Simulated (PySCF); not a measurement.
**C2H4: core binding energies at several levels of theory**

Aim: compute the core binding energies of C2H4 (`C=C`) at several levels, and see how far they spread and what each costs.

The runs use PySCF 2.14.0, with density-fitted response routines of our own; the level of theory stands in each step. All values are computed, except where a source is named. Atoms are numbered from 0 throughout.

**Experimental background.**

From Zheng, Zhang, Jin, Southworth, Cheng, Phys. Chem. Chem. Phys. 2022, 24, 13587, for the gas: C1s binding energy of C0 290.82 eV.

How close the calculation comes is told below.

## 1. The molecule as given

6 atoms, charge 0, multiplicity 1; geometry from: GFN2-xTB. The atoms were then displaced at random by about 0.01 Å, so the start is not that level's minimum.

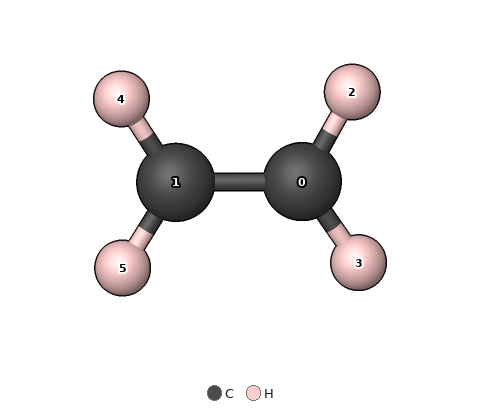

As it starts; carbon dark grey, hydrogen pink, atoms numbered.

## 2. Geometry optimisation at PBE0-D3(BJ)/def2-SVP

Job settings and geometry (Å):

```
{"job": {"xc": "PBE0", "basis": "def2-SVP", "d3": "d3bj", "grid": 1, "shake": 0.01, "kind": "geom"}, "charge": 0, "multiplicity": 1}
C      0.664170     0.107000    -0.044140
C     -0.648360    -0.136790     0.039090
H      0.997490     1.140800    -0.085630
H      1.419140    -0.645350    -0.101300
H     -1.386850     0.641840     0.079680
H     -1.021430    -1.137530     0.067630
```

Run with:

```
$ OMP_NUM_THREADS=1 python probes_run.py task.json out
```

The driver reads the jobs from task.json and runs them one after another.

What it wrote:

```text
step   0  E = -78.42565093  max force = 0.025508
step   1  E = -78.42725441  max force = 0.008587
step   2  E = -78.42739394  max force = 0.001946
step   3  E = -78.42741462  max force = 0.001542
step   4  E = -78.42742874  max force = 0.000300
optimisation converged
```

Wall time 2 s (1 thread of Arm Neoverse V2, shared host); peak memory 0.25 GiB.

Step by step:

```tsv
step	energy from step 0 (eV)	largest force component (eV/Å)
0	0.0000	1.3117
1	-0.0436	0.4416
2	-0.0474	0.1001
3	-0.0480	0.0793
4	-0.0484	0.0154
```

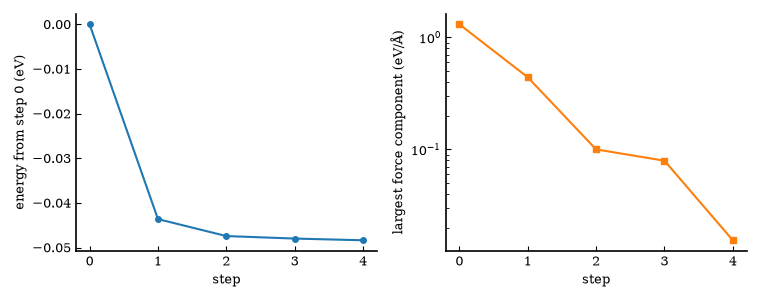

Energy and largest force along the relaxation.

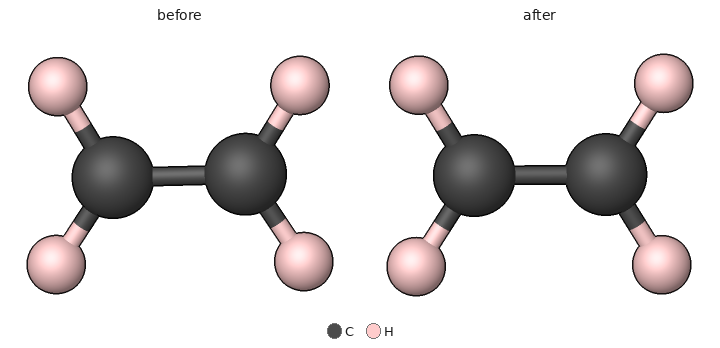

The geometry before (left) and after (right).

Distances of close pairs at the start and the end, largest changes first:

```tsv
bond	before (Å)	after (Å)	change (Å)
C0–H3	1.067	1.094	+0.027
C1–H5	1.068	1.094	+0.026
C1–H4	1.074	1.094	+0.020
C0–H2	1.087	1.094	+0.007
C0–C1	1.338	1.330	-0.007
```

The next job starts from the end point, and lists it.

```tsv
at the end point	value
point group (found at 0.08 Å tolerance)	D2h
rotational constants (GHz, main isotopes)	144.5, 30.052, 24.879
dipole moment (D)	0.00
```

## 3. Core-electron binding energies: SCAN, X2C

Job settings and geometry (Å):

```
{"job": {"kind": "xps"}, "charge": 0, "multiplicity": 1}
C      0.629259     0.143584    -0.187151
C     -0.631490    -0.164522     0.105212
H      0.956508     1.183199    -0.285447
H      1.389980    -0.627686    -0.342346
H     -1.390413     0.608639     0.259868
H     -0.962775    -1.202996     0.202340
```

With the program's defaults for keys left out, this is: delta-SCF UKS SCAN, pcX-2 on the ionised atom, pcseg-1 elsewhere, spin-free X2C.

What it wrote:

```text
ground state, core basis on atom 0 (C), 79 functions
  cycle   1  E = -78.54076859  |g| = 3.47e-01
  cycle   2  E = -78.52544267  |g| = 4.19e-01
  cycle   3  E = -78.57393406  |g| = 8.29e-03
  cycle   4  E = -78.57394272  |g| = 4.80e-03
  cycle   5  E = -78.57394120  |g| = 4.81e-03
  cycle   6  E = -78.57394835  |g| = 5.65e-04
  cycle   7  E = -78.57394864  |g| = 2.36e-05
  E(ground) = -78.57591584 Eh
hole in C 1s of atom 0
  cycle   1  E = -67.32854852  |g| = 1.50e+00
  cycle   2  E = -66.74129227  |g| = 1.75e+00
  cycle   3  E = -67.79057721  |g| = 4.63e-01
  cycle   4  E = -67.85485081  |g| = 2.48e-01
  cycle   5  E = -67.88875758  |g| = 3.46e-02
  cycle   6  E = -67.88936016  |g| = 7.48e-03
  cycle   7  E = -67.88944995  |g| = 3.72e-03
  cycle   8  E = -67.88949037  |g| = 2.47e-03
  cycle   9  E = -67.88950723  |g| = 8.02e-04
  cycle  10  E = -67.88950924  |g| = 3.39e-04
  E(ion) = -67.89063940 Eh   <S^2> = 0.7996   hole on atom = 1.000   binding energy = 290.761 eV
```

It took 1.2 s on 1 thread of Arm Neoverse V2, shared host; peak memory 0.26 GiB.

The holes in one table. −ε is the ground-state orbital energy:

```tsv
hole	stands for	environment	ΔSCF (eV)	−ε (eV)	⟨S²⟩	measured (eV)
C1s on C0	C0, C1	terminal =CH2 carbon	290.76	273.6	0.800	290.82
```

Measured: gas; Zheng, Zhang, Jin, Southworth, Cheng, Phys. Chem. Chem. Phys. 2022, 24, 13587.

Each hole run stands for the others of its class of like atoms.

## 4. Core holes by ΔSCF: r2SCAN, X2C

Same as in step 3 but for these lines:

```diff
@@ -1,2 +1,2 @@
-{"job": {"kind": "xps"}, "charge": 0, "multiplicity": 1}
+{"job": {"kind": "xps", "xc": "r2SCAN"}, "charge": 0, "multiplicity": 1}
 C      0.629259     0.143584    -0.187151
```

Method: delta-SCF UKS r2SCAN, pcX-2 on the ionised atom, pcseg-1 elsewhere, spin-free X2C.

What it wrote:

```text
ground state, core basis on atom 0 (C), 79 functions
  cycle   1  E = -78.53627932  |g| = 3.21e-01
  cycle   2  E = -78.52216653  |g| = 3.98e-01
  cycle   3  E = -78.56496847  |g| = 2.27e-02
  cycle   4  E = -78.56484739  |g| = 3.07e-02
  cycle   5  E = -78.56511239  |g| = 5.99e-04
  cycle   6  E = -78.56511288  |g| = 1.47e-04
  E(ground) = -78.56532665 Eh
hole in C 1s of atom 0
  cycle   1  E = -67.32770761  |g| = 1.50e+00
  cycle   2  E = -66.72415069  |g| = 1.76e+00
  cycle   3  E = -67.78046662  |g| = 4.58e-01
  cycle   4  E = -67.84416611  |g| = 2.53e-01
  cycle   5  E = -67.87947642  |g| = 2.99e-02
  cycle   6  E = -67.88001383  |g| = 8.43e-03
  cycle   7  E = -67.88012781  |g| = 3.81e-03
  cycle   8  E = -67.88018935  |g| = 1.87e-03
  cycle   9  E = -67.88020035  |g| = 2.70e-04
  E(ion) = -67.88026615 Eh   <S^2> = 0.7974   hole on atom = 1.000   binding energy = 290.755 eV
```

Wall time 1.2 s (1 thread of Arm Neoverse V2, shared host); peak memory 0.26 GiB.

Binding energies by hole, beside the orbital energy of the ground state; the difference holds orbital relaxation and, for a density functional, its self-interaction error:

```tsv
hole	stands for	environment	ΔSCF (eV)	−ε (eV)	⟨S²⟩	measured (eV)
C1s on C0	C0, C1	terminal =CH2 carbon	290.76	273.2	0.797	290.82
```

Measured: gas; Zheng, Zhang, Jin, Southworth, Cheng, Phys. Chem. Chem. Phys. 2022, 24, 13587.

Each hole run stands for the others of its class of like atoms.

## 5. Core holes by ΔSCF: B3LYP, X2C

Same as in step 4 but for these lines:

```diff
@@ -1,2 +1,2 @@
-{"job": {"kind": "xps", "xc": "r2SCAN"}, "charge": 0, "multiplicity": 1}
+{"job": {"kind": "xps", "xc": "B3LYP"}, "charge": 0, "multiplicity": 1}
 C      0.629259     0.143584    -0.187151
```

Method: delta-SCF UKS B3LYP, pcX-2 on the ionised atom, pcseg-1 elsewhere, spin-free X2C.

What it wrote:

```text
ground state, core basis on atom 0 (C), 79 functions
  cycle   1  E = -78.60649356  |g| = 2.84e-01
  cycle   2  E = -78.60074482  |g| = 3.22e-01
  cycle   3  E = -78.62861557  |g| = 1.52e-02
  cycle   4  E = -78.62855374  |g| = 2.15e-02
  cycle   5  E = -78.62867568  |g| = 4.33e-04
  cycle   6  E = -78.62867545  |g| = 7.72e-05
  E(ground) = -78.62876832 Eh
hole in C 1s of atom 0
  cycle   1  E = -67.38522425  |g| = 1.50e+00
  cycle   2  E = -66.87708093  |g| = 1.72e+00
  cycle   3  E = -67.87648253  |g| = 3.69e-01
  cycle   4  E = -67.92006846  |g| = 1.82e-01
  cycle   5  E = -67.93716787  |g| = 1.92e-02
  cycle   6  E = -67.93739846  |g| = 4.13e-03
  cycle   7  E = -67.93744168  |g| = 2.14e-03
  cycle   8  E = -67.93746276  |g| = 9.27e-04
  cycle   9  E = -67.93746465  |g| = 1.97e-04
  E(ion) = -67.93751823 Eh   <S^2> = 0.7735   hole on atom = 1.000   binding energy = 290.924 eV
```

It took 0.98 s on 1 thread of Arm Neoverse V2, shared host; peak memory 0.28 GiB.

Binding energies by hole, beside the orbital energy of the ground state; the difference holds orbital relaxation and, for a density functional, its self-interaction error:

```tsv
hole	stands for	environment	ΔSCF (eV)	−ε (eV)	⟨S²⟩	measured (eV)
C1s on C0	C0, C1	terminal =CH2 carbon	290.92	277.0	0.773	290.82
```

Measured: gas; Zheng, Zhang, Jin, Southworth, Cheng, Phys. Chem. Chem. Phys. 2022, 24, 13587.

Each hole run stands for the others of its class of like atoms.

## 6. Core holes by ΔSCF: PBE0, X2C

Same as in step 5 but for these lines:

```diff
@@ -1,2 +1,2 @@
-{"job": {"kind": "xps", "xc": "B3LYP"}, "charge": 0, "multiplicity": 1}
+{"job": {"kind": "xps", "xc": "PBE0"}, "charge": 0, "multiplicity": 1}
 C      0.629259     0.143584    -0.187151
```

Method: delta-SCF UKS PBE0, pcX-2 on the ionised atom, pcseg-1 elsewhere, spin-free X2C.

What it wrote:

```text
ground state, core basis on atom 0 (C), 79 functions
  cycle   1  E = -78.50063287  |g| = 2.52e-01
  cycle   2  E = -78.50027763  |g| = 2.58e-01
  cycle   3  E = -78.51795678  |g| = 1.35e-02
  cycle   4  E = -78.51792678  |g| = 1.72e-02
  cycle   5  E = -78.51800337  |g| = 6.73e-04
  cycle   6  E = -78.51800361  |g| = 8.21e-05
  E(ground) = -78.51807754 Eh
hole in C 1s of atom 0
  cycle   1  E = -67.29620852  |g| = 1.51e+00
  cycle   2  E = -66.91205370  |g| = 1.61e+00
  cycle   3  E = -67.79312537  |g| = 3.51e-01
  cycle   4  E = -67.83544290  |g| = 1.59e-01
  cycle   5  E = -67.84828241  |g| = 1.72e-02
  cycle   6  E = -67.84851399  |g| = 5.05e-03
  cycle   7  E = -67.84859527  |g| = 2.94e-03
  cycle   8  E = -67.84864293  |g| = 1.23e-03
  cycle   9  E = -67.84864614  |g| = 2.72e-04
  E(ion) = -67.84867994 Eh   <S^2> = 0.7853   hole on atom = 1.000   binding energy = 290.329 eV
```

Wall time 0.91 s (1 thread of Arm Neoverse V2, shared host); peak memory 0.28 GiB.

The holes in one table. −ε is the ground-state orbital energy:

```tsv
hole	stands for	environment	ΔSCF (eV)	−ε (eV)	⟨S²⟩	measured (eV)
C1s on C0	C0, C1	terminal =CH2 carbon	290.33	278.4	0.785	290.82
```

Measured: gas; Zheng, Zhang, Jin, Southworth, Cheng, Phys. Chem. Chem. Phys. 2022, 24, 13587.

Each hole run stands for the others of its class of like atoms.

## 7. X-ray photoelectron lines: PBE, X2C

Same as in step 6 but for these lines:

```diff
@@ -1,2 +1,2 @@
-{"job": {"kind": "xps", "xc": "PBE0"}, "charge": 0, "multiplicity": 1}
+{"job": {"kind": "xps", "xc": "PBE"}, "charge": 0, "multiplicity": 1}
 C      0.629259     0.143584    -0.187151
```

Level: delta-SCF UKS PBE, pcX-2 on the ionised atom, pcseg-1 elsewhere, spin-free X2C.

What it wrote:

```text
ground state, core basis on atom 0 (C), 79 functions
  cycle   1  E = -78.46822028  |g| = 3.70e-01
  cycle   2  E = -78.42834799  |g| = 5.30e-01
  cycle   3  E = -78.50671241  |g| = 2.78e-02
  cycle   4  E = -78.50640370  |g| = 4.32e-02
  cycle   5  E = -78.50692409  |g| = 6.12e-04
  cycle   6  E = -78.50692420  |g| = 1.88e-04
  E(ground) = -78.50702718 Eh
hole in C 1s of atom 0
  cycle   1  E = -67.29850408  |g| = 1.51e+00
  cycle   2  E = -66.43575280  |g| = 1.96e+00
  cycle   3  E = -67.72520745  |g| = 5.17e-01
  cycle   4  E = -67.79251045  |g| = 3.17e-01
  cycle   5  E = -67.84824979  |g| = 4.37e-02
  cycle   6  E = -67.84919943  |g| = 9.71e-03
  cycle   7  E = -67.84925599  |g| = 1.34e-03
  cycle   8  E = -67.84926032  |g| = 6.94e-04
  cycle   9  E = -67.84926157  |g| = 1.62e-04
  E(ion) = -67.84931718 Eh   <S^2> = 0.7729   hole on atom = 1.000   binding energy = 290.011 eV
```

Wall time 0.73 s (1 thread of Arm Neoverse V2, shared host); peak memory 0.28 GiB.

Binding energies by hole, beside the orbital energy of the ground state; the difference holds orbital relaxation and, for a density functional, its self-interaction error:

```tsv
hole	stands for	environment	ΔSCF (eV)	−ε (eV)	⟨S²⟩	measured (eV)
C1s on C0	C0, C1	terminal =CH2 carbon	290.01	269.1	0.773	290.82
```

Measured: gas; Zheng, Zhang, Jin, Southworth, Cheng, Phys. Chem. Chem. Phys. 2022, 24, 13587.

Each hole run stands for the others of its class of like atoms.

## 8. Core-electron binding energies: TPSS, X2C

Same as in step 7 but for these lines:

```diff
@@ -1,2 +1,2 @@
-{"job": {"kind": "xps", "xc": "PBE"}, "charge": 0, "multiplicity": 1}
+{"job": {"kind": "xps", "xc": "TPSS"}, "charge": 0, "multiplicity": 1}
 C      0.629259     0.143584    -0.187151
```

With the program's defaults for keys left out, this is: delta-SCF UKS TPSS, pcX-2 on the ionised atom, pcseg-1 elsewhere, spin-free X2C.

What it wrote:

```text
ground state, core basis on atom 0 (C), 79 functions
  cycle   1  E = -78.60554553  |g| = 3.42e-01
  cycle   2  E = -78.58294984  |g| = 4.45e-01
  cycle   3  E = -78.63814970  |g| = 2.31e-02
  cycle   4  E = -78.63785868  |g| = 3.96e-02
  cycle   5  E = -78.63829961  |g| = 5.09e-04
  cycle   6  E = -78.63830010  |g| = 1.76e-04
  E(ground) = -78.63836573 Eh
hole in C 1s of atom 0
  cycle   1  E = -67.39726598  |g| = 1.51e+00
  cycle   2  E = -66.65564885  |g| = 1.89e+00
  cycle   3  E = -67.84945000  |g| = 4.74e-01
  cycle   4  E = -67.90757635  |g| = 2.85e-01
  cycle   5  E = -67.95312684  |g| = 3.40e-02
  cycle   6  E = -67.95374425  |g| = 7.43e-03
  cycle   7  E = -67.95379880  |g| = 2.15e-03
  cycle   8  E = -67.95381438  |g| = 8.33e-04
  cycle   9  E = -67.95381637  |g| = 1.04e-04
  E(ion) = -67.95381934 Eh   <S^2> = 0.7781   hole on atom = 1.000   binding energy = 290.741 eV
```

Wall time 1.3 s (1 thread of Arm Neoverse V2, shared host); peak memory 0.28 GiB.

Binding energies by hole, beside the orbital energy of the ground state; the difference holds orbital relaxation and, for a density functional, its self-interaction error:

```tsv
hole	stands for	environment	ΔSCF (eV)	−ε (eV)	⟨S²⟩	measured (eV)
C1s on C0	C0, C1	terminal =CH2 carbon	290.74	271.9	0.778	290.82
```

Measured: gas; Zheng, Zhang, Jin, Southworth, Cheng, Phys. Chem. Chem. Phys. 2022, 24, 13587.

Each hole run stands for the others of its class of like atoms.

## 9. X-ray photoelectron lines: HF, X2C

Same as in step 8 but for these lines:

```diff
@@ -1,2 +1,2 @@
-{"job": {"kind": "xps", "xc": "TPSS"}, "charge": 0, "multiplicity": 1}
+{"job": {"kind": "xps", "xc": "HF"}, "charge": 0, "multiplicity": 1}
 C      0.629259     0.143584    -0.187151
```

Level: delta-SCF UKS HF, pcX-2 on the ionised atom, pcseg-1 elsewhere, spin-free X2C.

What it wrote:

```text
ground state, core basis on atom 0 (C), 79 functions
  cycle   1  E = -78.04650957  |g| = 2.33e-01
  cycle   2  E = -78.06596363  |g| = 6.07e-02
  cycle   3  E = -78.06741672  |g| = 1.60e-02
  cycle   4  E = -78.06749387  |g| = 3.15e-03
  cycle   5  E = -78.06749790  |g| = 9.26e-04
  cycle   6  E = -78.06749832  |g| = 3.34e-04
  E(ground) = -78.06749832 Eh
hole in C 1s of atom 0
  cycle   1  E = -66.83059418  |g| = 1.48e+00
  cycle   2  E = -67.15503958  |g| = 8.37e-01
  cycle   3  E = -67.38310229  |g| = 1.18e-01
  cycle   4  E = -67.39023577  |g| = 3.41e-02
  cycle   5  E = -67.39142267  |g| = 2.16e-02
  cycle   6  E = -67.39292973  |g| = 1.49e-02
  cycle   7  E = -67.39412713  |g| = 1.15e-02
  cycle   8  E = -67.39529838  |g| = 5.51e-03
  cycle   9  E = -67.39556960  |g| = 1.40e-03
  cycle  10  E = -67.39557079  |g| = 8.64e-04
  cycle  11  E = -67.39557297  |g| = 2.36e-04
  E(ion) = -67.39557297 Eh   <S^2> = 0.9486   hole on atom = 1.000   binding energy = 290.398 eV
```

Run time: 0.35 s. Hardware: 1 thread of Arm Neoverse V2, shared host; peak memory 0.28 GiB.

The holes in one table. −ε is the ground-state orbital energy:

```tsv
hole	stands for	environment	ΔSCF (eV)	−ε (eV)	⟨S²⟩	measured (eV)
C1s on C0	C0, C1	terminal =CH2 carbon	290.40 (doubtful)	305.8	0.949	290.82
```

Measured: gas; Zheng, Zhang, Jin, Southworth, Cheng, Phys. Chem. Chem. Phys. 2022, 24, 13587.

Each hole run stands for the others of its class of like atoms.

Doubtful: the ion did not converge, its hole moved, or its ⟨S²⟩ is well above 0.75.

## 10. Core holes by ΔSCF: CAM-B3LYP, X2C

Same as in step 9 but for these lines:

```diff
@@ -1,2 +1,2 @@
-{"job": {"kind": "xps", "xc": "HF"}, "charge": 0, "multiplicity": 1}
+{"job": {"kind": "xps", "xc": "CAM-B3LYP"}, "charge": 0, "multiplicity": 1}
 C      0.629259     0.143584    -0.187151
```

Method: delta-SCF UKS CAM-B3LYP, pcX-2 on the ionised atom, pcseg-1 elsewhere, spin-free X2C.

What it wrote:

```text
ground state, core basis on atom 0 (C), 79 functions
  cycle   1  E = -78.56219035  |g| = 1.96e-01
  cycle   2  E = -78.56739143  |g| = 1.47e-01
  cycle   3  E = -78.57275790  |g| = 1.46e-02
  cycle   4  E = -78.57279642  |g| = 9.65e-03
  cycle   5  E = -78.57281908  |g| = 1.36e-03
  cycle   6  E = -78.57281941  |g| = 1.16e-04
  E(ground) = -78.57286859 Eh
hole in C 1s of atom 0
  cycle   1  E = -67.33286544  |g| = 1.50e+00
  cycle   2  E = -67.16520990  |g| = 1.45e+00
  cycle   3  E = -67.85581999  |g| = 2.61e-01
  cycle   4  E = -67.88129784  |g| = 8.96e-02
  cycle   5  E = -67.88510208  |g| = 1.15e-02
  cycle   6  E = -67.88525976  |g| = 4.94e-03
  cycle   7  E = -67.88535029  |g| = 2.66e-03
  cycle   8  E = -67.88539132  |g| = 1.31e-03
  cycle   9  E = -67.88539663  |g| = 4.10e-04
  E(ion) = -67.88542100 Eh   <S^2> = 0.7760   hole on atom = 1.000   binding energy = 290.820 eV
```

Run time: 1.2 s. Hardware: 1 thread of Arm Neoverse V2, shared host; peak memory 0.28 GiB.

Binding energies by hole, beside the orbital energy of the ground state; the difference holds orbital relaxation and, for a density functional, its self-interaction error:

```tsv
hole	stands for	environment	ΔSCF (eV)	−ε (eV)	⟨S²⟩	measured (eV)
C1s on C0	C0, C1	terminal =CH2 carbon	290.82	279.0	0.776	290.82
```

Measured: gas; Zheng, Zhang, Jin, Southworth, Cheng, Phys. Chem. Chem. Phys. 2022, 24, 13587.

Each hole run stands for the others of its class of like atoms.

## 11. X-ray photoelectron lines: SCAN, X2C

Same as in step 10 but for these lines:

```diff
@@ -1,2 +1,2 @@
-{"job": {"kind": "xps", "xc": "CAM-B3LYP"}, "charge": 0, "multiplicity": 1}
+{"job": {"kind": "xps", "basis": "pcX-1"}, "charge": 0, "multiplicity": 1}
 C      0.629259     0.143584    -0.187151
```

Method: delta-SCF UKS SCAN, pcX-1 on the ionised atom, pcseg-1 elsewhere, spin-free X2C.

What it wrote:

```text
ground state, core basis on atom 0 (C), 58 functions
  cycle   1  E = -78.52314534  |g| = 3.28e-01
  cycle   2  E = -78.51244581  |g| = 3.86e-01
  cycle   3  E = -78.55330463  |g| = 7.37e-03
  cycle   4  E = -78.55329417  |g| = 8.91e-03
  cycle   5  E = -78.55331136  |g| = 3.54e-03
  cycle   6  E = -78.55331507  |g| = 2.85e-04
  E(ground) = -78.55529712 Eh
hole in C 1s of atom 0
  cycle   1  E = -67.31189026  |g| = 1.49e+00
  cycle   2  E = -66.73675539  |g| = 1.73e+00
  cycle   3  E = -67.76241553  |g| = 4.76e-01
  cycle   4  E = -67.83375997  |g| = 2.43e-01
  cycle   5  E = -67.86707803  |g| = 3.26e-02
  cycle   6  E = -67.86768011  |g| = 6.52e-03
  cycle   7  E = -67.86775138  |g| = 3.34e-03
  cycle   8  E = -67.86778408  |g| = 2.02e-03
  cycle   9  E = -67.86779592  |g| = 6.94e-04
  cycle  10  E = -67.86779781  |g| = 2.92e-04
  E(ion) = -67.86904346 Eh   <S^2> = 0.7961   hole on atom = 1.000   binding energy = 290.788 eV
```

Wall time 0.93 s (1 thread of Arm Neoverse V2, shared host); peak memory 0.28 GiB.

Binding energies by hole, beside the orbital energy of the ground state; the difference holds orbital relaxation and, for a density functional, its self-interaction error:

```tsv
hole	stands for	environment	ΔSCF (eV)	−ε (eV)	⟨S²⟩	measured (eV)
C1s on C0	C0, C1	terminal =CH2 carbon	290.79	273.5	0.796	290.82
```

Measured: gas; Zheng, Zhang, Jin, Southworth, Cheng, Phys. Chem. Chem. Phys. 2022, 24, 13587.

Each hole run stands for the others of its class of like atoms.

## 12. Core-electron binding energies: SCAN, X2C

Same as in step 11 but for these lines:

```diff
@@ -1,2 +1,2 @@
-{"job": {"kind": "xps", "basis": "pcX-1"}, "charge": 0, "multiplicity": 1}
+{"job": {"kind": "xps", "basis": "cc-pCVTZ"}, "charge": 0, "multiplicity": 1}
 C      0.629259     0.143584    -0.187151
```

Method: delta-SCF UKS SCAN, cc-pCVTZ on the ionised atom, pcseg-1 elsewhere, spin-free X2C.

What it wrote:

```text
ground state, core basis on atom 0 (C), 77 functions
  cycle   1  E = -78.53972965  |g| = 3.46e-01
  cycle   2  E = -78.52507678  |g| = 4.16e-01
  cycle   3  E = -78.57285817  |g| = 7.78e-03
  cycle   4  E = -78.57286962  |g| = 2.35e-03
  cycle   5  E = -78.57287001  |g| = 1.61e-03
  cycle   6  E = -78.57287060  |g| = 1.12e-03
  cycle   7  E = -78.57287146  |g| = 2.80e-05
  E(ground) = -78.57485352 Eh
hole in C 1s of atom 0
  cycle   1  E = -67.32887782  |g| = 1.50e+00
  cycle   2  E = -66.74566576  |g| = 1.74e+00
  cycle   3  E = -67.78379993  |g| = 4.70e-01
  cycle   4  E = -67.85161957  |g| = 2.48e-01
  cycle   5  E = -67.88604088  |g| = 3.35e-02
  cycle   6  E = -67.88665948  |g| = 7.24e-03
  cycle   7  E = -67.88675110  |g| = 3.72e-03
  cycle   8  E = -67.88679303  |g| = 2.33e-03
  cycle   9  E = -67.88680896  |g| = 7.64e-04
  cycle  10  E = -67.88681087  |g| = 3.14e-04
  E(ion) = -67.88792362 Eh   <S^2> = 0.7996   hole on atom = 1.000   binding energy = 290.806 eV
```

It took 1.2 s on 1 thread of Arm Neoverse V2, shared host; peak memory 0.28 GiB.

The holes in one table. −ε is the ground-state orbital energy:

```tsv
hole	stands for	environment	ΔSCF (eV)	−ε (eV)	⟨S²⟩	measured (eV)
C1s on C0	C0, C1	terminal =CH2 carbon	290.81	273.6	0.800	290.82
```

Measured: gas; Zheng, Zhang, Jin, Southworth, Cheng, Phys. Chem. Chem. Phys. 2022, 24, 13587.

Each hole run stands for the others of its class of like atoms.

[end of part 1 of 2]
